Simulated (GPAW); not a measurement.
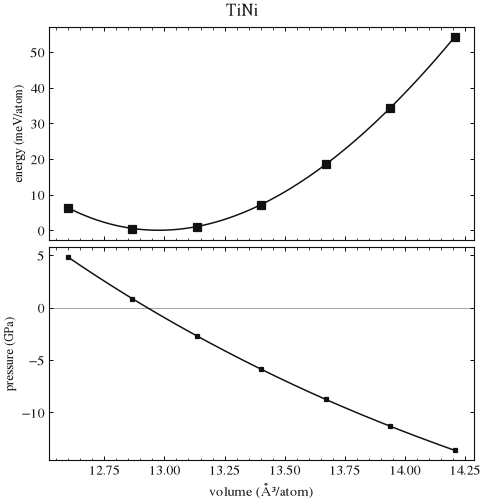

The plot gives the computed energy and pressure against volume for TiNi, space group P4/mmm (No. 123).

The given structure:
```cif
data_structure
_symmetry_space_group_name_H-M 'P 1'
_symmetry_Int_Tables_number 1
_cell_length_a 2.7358
_cell_length_b 2.7358
_cell_length_c 3.5814
_cell_angle_alpha 90.000
_cell_angle_beta 90.000
_cell_angle_gamma 90.000
_cell_volume 26.81
loop_
_atom_site_label
_atom_site_type_symbol
_atom_site_fract_x
_atom_site_fract_y
_atom_site_fract_z
_atom_site_occupancy
Ni1 Ni 0.00000 0.00000 0.00000 1
Ti1 Ti 0.50000 0.50000 0.50000 1
```

Method: PAW DFT in plane waves, on a grid or in atomic orbitals, collinear spins; energies at scaled volumes of the given cell, shape and fractions fixed, counted from the fit's minimum, third-order Birch-Murnaghan fit (GPAW 26.7.0). Level: PBEsol, collinear spin.

| setting | value |
| --- | --- |
| k mesh | 8×8×6 |
| occupations | Fermi–Dirac |
| smearing width | 0.05 eV |
| potentials | PAW data sets made by gpaw setup for the functional |
| wave cutoff | 600 eV |
| program settings | basis pw |

Give the fitted equation-of-state parameters.

A third-order Birch–Murnaghan fit gives V0 = 12.98 Å³/atom, B0 = 175 GPa and B′ = 4.3.

How does the pressure vary with volume?

It falls from 4.83 GPa at volume 12.60 Å³/atom to −13.61 GPa at 14.21 Å³/atom, and changes sign near 12.93 Å³/atom.

Caveats: nickel data set pressure off other codes; shape and atomic fractions are frozen while scaling, which makes layered, chain and framework solids too stiff.

The PBEsol equation of state behind this (2 atoms in its input) took 3.5 min on one thread of AMD EPYC 9R45 (Zen 5). The host was shared, so the time is rough.
